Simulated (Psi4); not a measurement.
# PBE0/cc-pVTZ run of CH3Br (bromomethane)

Aim: the vertical ionisation energy of CH3Br (bromomethane) at PBE0/cc-pVTZ, from 2 runs. 

The calculation is run with Psi4 1.11.

1 further run of the same task is left out (set aside as unsound or not needed).

**The experiment to reproduce.**

From NIST CCCBDB, for the gas: dipole moment 1.81 D.

The results are compared with them further down.

### Step 1. Starting point

The species is CH3Br (5 atoms), meant as a singlet with charge 0. SMILES: `CBr`. The shape is that of a PBE0-D4/def2-TZVP optimisation.

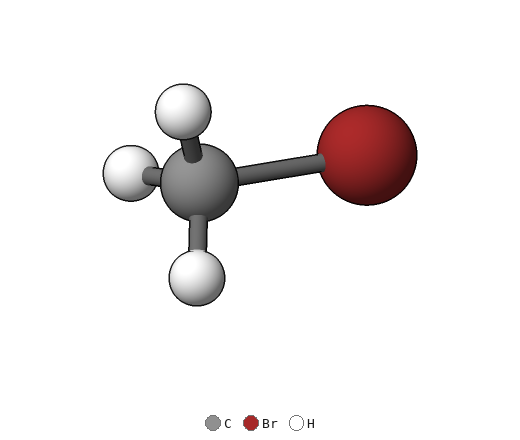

Viewed from a chosen angle; carbon grey, bromine red, hydrogen white.

### Step 2. The energy at PBE0/cc-pVTZ

The input, input.dat:

```
memory 1600 mb

molecule m {
  C     -0.106300     0.123600     0.088400
  Br     1.001100    -1.164400    -0.833200
  H      0.516500     0.973700     0.351300
  H     -0.506300    -0.354100     0.978000
  H     -0.905000     0.421200    -0.584500
  units angstrom
  symmetry c1
}

set {
  basis cc-pVTZ
  puream true
  e_convergence 1e-09
  d_convergence 1e-08
  scf_type pk
  dft_radial_points 99
  dft_spherical_points 590
}

energy_value, wavefunction = energy("pbe0", return_wfn=True)
oeprop(wavefunction, "QUADRUPOLE", "MAYER_INDICES", "DIPOLE")
```

On the command line:

```bash
psi4 input.dat output.dat -n 1
```

output.dat:

```text
[...]
  Running in c1 symmetry.
[...]
  Nuclear repulsion =   89.459743213779106
[...]
  Multiplicity = 1
[...]
  Nalpha       = 22
  Nbeta        = 22
[...]
    Number of basis functions: 115
[...]
   @RKS iter   1: -2613.46015842546785   -1.45689e+00   1.03140e-02 ADIIS/DIIS
[...]
   @RKS iter  10: -2613.77797833478371   -3.18323e-12   3.60589e-09 DIIS
[...]
    Orbital Energies [Eh]
    ---------------------
    Doubly Occupied:
       1A   -483.257834     2A    -62.657619     3A    -56.431229
       4A    -56.427713     5A    -56.427713     6A    -10.278715
       7A     -8.773273     8A     -6.583537     9A     -6.572054
      10A     -6.572054    11A     -2.669953    12A     -2.666592
      13A     -2.666592    14A     -2.657206    15A     -2.657206
      16A     -0.830653    17A     -0.690977    18A     -0.460733
      19A     -0.460706    20A     -0.401900    21A     -0.291693
      22A     -0.291689
[...]
  @RKS Final Energy: -2613.77797833478371
   => Energetics <=
    Nuclear Repulsion Energy =             89.4597432137791060
    One-Electron Energy =               -3813.5941832559778959
    Two-Electron Energy =                1183.9148998031951123
    DFT Exchange-Correlation Energy =     -73.5584380957800903
    Empirical Dispersion Energy =           0.0000000000000000
    VV10 Nonlocal Energy =                  0.0000000000000000
    Total Energy =                      -2613.7779783347841658
[...]
 Multipole Moments:
 ------------------------------------------------------------------------------------
     Multipole            Electronic (a.u.)      Nuclear  (a.u.)        Total (a.u.)
 ------------------------------------------------------------------------------------
 L = 1.  Multiply by 2.5417464519 to convert [e a0] to [Debye]
 Dipole X            :          4.2532001           -4.6833051           -0.4301050
 Dipole Y            :         -4.9470098            5.4472597            0.5002498
 Dipole Z            :         -3.5399079            3.8978624            0.3579545
 Magnitude           :                                                    0.7505808
 L = 2.  Multiply by 1.3450342976 to convert [e a0^2] to [Debye ang]
 Quadrupole XX       :        -57.8642423           39.6813181          -18.1829242
 Quadrupole XY       :         38.3704535          -39.5039268           -1.1334733
[...]
```

Wall time 56 s (1 thread of Intel Xeon Platinum 8259CL at 2.50GHz (Skylake/Cascade Lake), shared host); peak memory 1.5 GiB.

### Step 3. The doublet cation: energy and forces at UPBE0/cc-pVTZ

The input, job.py:

```python
import psi4

psi4.set_memory('1600 MB')
psi4.set_num_threads(1)
psi4.set_output_file('psi4.out', False)

geom = psi4.geometry("""
1 2
C     -0.20087789     0.23357015     0.16705179
Br     1.89180482    -2.20039710    -1.57451981
H      0.97604354     1.84002633     0.66386079
H     -0.95676834    -0.66915202     1.84815215
H     -1.71020214     0.79595264    -1.10454492
units bohr
symmetry c1
""")

options = {'basis': 'cc-pVTZ', 'reference': 'uks', 'puream': True, 'e_convergence': 1e-09, 'd_convergence': 1e-08, 'scf_type': 'pk', 'dft_radial_points': 99, 'dft_spherical_points': 590, 'maxiter': 200}
psi4.set_options(options)

e, wfn = psi4.gradient("PBE0", return_wfn=True)
psi4.oeprop(wfn, "WIBERG_LOWDIN_INDICES", "DIPOLE", "MULLIKEN_CHARGES")
print('gradient / Eh bohr^-1')
print(e.np.round(6))
print(f'energy = {wfn.energy():.10f} Eh')
for k, v in sorted(psi4.core.scalar_variables().items()):
    print(f'{k:45s} {v:18.10f}')
```

On the command line:

```bash
python job.py
```

psi4.out:

```text
[...]
  Running in c1 symmetry.
[...]
  Nuclear repulsion =   89.459743218934292
[...]
  Multiplicity = 2
[...]
  Nalpha       = 22
  Nbeta        = 21
[...]
    Number of basis functions: 115
[...]
   @UKS iter   1: -2613.15145366304705   -1.14818e+00   9.24680e-03 ADIIS/DIIS
[...]
   @UKS iter  14: -2613.38965208850186   -8.18545e-12   9.43484e-09 DIIS
[...]
   @S^2 Observed:                7.537007622E-01
[...]
    Orbital Energies [Eh]
    ---------------------
    Alpha Occupied:
       1A   -483.617995     2A    -63.014638     3A    -56.790715
       4A    -56.786532     5A    -56.783069     6A    -10.530940
       7A     -9.129999     8A     -6.943722     9A     -6.932901
      10A     -6.921762    11A     -3.029372    12A     -3.028300
      13A     -3.019204    14A     -3.012109    15A     -3.010606
      16A     -1.152530    17A     -0.964235    18A     -0.726412
      19A     -0.707643    20A     -0.691386    21A     -0.635047
      22A     -0.593996
    Alpha Virtual:
      23A     -0.263890    24A     -0.136119    25A     -0.095562
[...]
  @UKS Final Energy: -2613.38965208850186
   => Energetics <=
    Nuclear Repulsion Energy =             89.4597432189342925
    One-Electron Energy =               -3799.1910510725410859
    Two-Electron Energy =                1169.6573515838510957
    DFT Exchange-Correlation Energy =     -73.3156958187463914
    Empirical Dispersion Energy =           0.0000000000000000
    VV10 Nonlocal Energy =                  0.0000000000000000
    Total Energy =                      -2613.3896520885018617
[...]
  -Total Gradient:
     Atom            X                  Y                   Z
    ------   -----------------  -----------------  -----------------
       1        0.011274527490    -0.000360106986     0.012625347854
       2        0.003419277221    -0.005775861004    -0.005960551613
       3       -0.009266256881    -0.001102896819    -0.003271540342
       4       -0.004223334839     0.005625187895    -0.006532795227
       5       -0.001204922395     0.001614589325     0.003140087165
[...]
 Multipole Moments:
 ------------------------------------------------------------------------------------
     Multipole            Electronic (a.u.)      Nuclear  (a.u.)        Total (a.u.)
 ------------------------------------------------------------------------------------
 L = 1.  Multiply by 2.5417464519 to convert [e a0] to [Debye]
 Dipole X            :          4.0542323           -4.6833051           -0.6290728
 Dipole Y            :         -4.6960732            5.4472597            0.7511865
 Dipole Z            :         -3.3407334            3.8978624            0.5571290
 Magnitude           :                                                    1.1271231
[...]
  Mulliken Charges: (a.u.)
   Center  Symbol    Alpha    Beta     Spin     Total
       1     C     3.08841  3.08976 -0.00135 -0.17817
       2    BR    17.65676 16.71829  0.93847  0.62495
       3     H     0.42315  0.38912  0.03403  0.18774
       4     H     0.42165  0.39165  0.03000  0.18671
       5     H     0.41004  0.41118 -0.00115  0.17878
   Total alpha = 22.00000, Total beta = 21.00000, Total charge =  1.00000
  Wiberg Bond Indices using Orthogonal Lowdin Orbitals:
  Total Bond Index:
[...]
```

On the terminal:

```text
gradient / Eh bohr^-1
[[ 0.011275 -0.00036   0.012625]
 [ 0.003419 -0.005776 -0.005961]
 [-0.009266 -0.001103 -0.003272]
 [-0.004223  0.005625 -0.006533]
 [-0.001205  0.001615  0.00314 ]]
energy = -2613.3896520885 Eh
CURRENT ENERGY                                  -2613.3896520885
CURRENT REFERENCE ENERGY                        -2613.3896520885
DD SOLVATION ENERGY                                 0.0000000000
DFT FUNCTIONAL TOTAL ENERGY                     -2613.3896520885
DFT TOTAL ENERGY                                -2613.3896520885
DFT VV10 ENERGY                                     0.0000000000
DFT XC ENERGY                                     -73.3156958187
GRID ELECTRONS ALPHA                               21.9999999726
GRID ELECTRONS BETA                                20.9999999742
GRID ELECTRONS TOTAL                               42.9999999468
NUCLEAR REPULSION ENERGY                           89.4597432189
ONE-ELECTRON ENERGY                             -3799.1910510725
PCM POLARIZATION ENERGY                             0.0000000000
PE ENERGY                                           0.0000000000
SCF ITERATION ENERGY                            -2613.3896520885
SCF ITERATIONS                                     14.0000000000
SCF TOTAL ENERGY                                -2613.3896520885
TWO-ELECTRON ENERGY                              1169.6573515839
XC GRID RADIAL POINTS                              99.0000000000
XC GRID SPHERICAL POINTS                          590.0000000000
XC GRID TOTAL POINTS                           276495.0000000000
```

Wall time 2.9 min (1 thread of Intel Xeon Platinum 8259CL at 2.50GHz (Skylake/Cascade Lake), shared host); peak memory 1.5 GiB.

### Step 4. What came out

Level: PBE0/cc-pVTZ.

| quantity | value |
| --- | --- |
| singlet CH3Br: total energy | -2613.77798 Eh |
| singlet CH3Br: dipole moment | 1.91 D |
| singlet CH3Br: HOMO energy | -7.94 eV |
| singlet CH3Br: LUMO energy | 0.02 eV |
| singlet CH3Br: HOMO–LUMO gap | 7.95 eV |
| doublet cation: total energy | -2613.38965 Eh |
| doublet cation: HOMO energy (highest over α and β) | -15.81 eV |
| doublet cation: LUMO energy (lowest over α and β) | -13.16 eV |
| doublet cation: ⟨S²⟩ | 0.754 |
| doublet cation: largest force on an atom | 0.871 eV/Å |
| vertical ionisation energy (to the doublet cation) | 10.567 eV |

**Reading.** The vertical ionisation energy comes to 10.57 eV (244 kcal/mol). −ε(HOMO) before ionisation, 7.94 eV, is 2.63 eV below this ionisation energy. At PBE0/cc-pVTZ: The measured dipole moment is 1.81 D (NIST CCCBDB); the computed value is 0.10 D (5 %) too high.
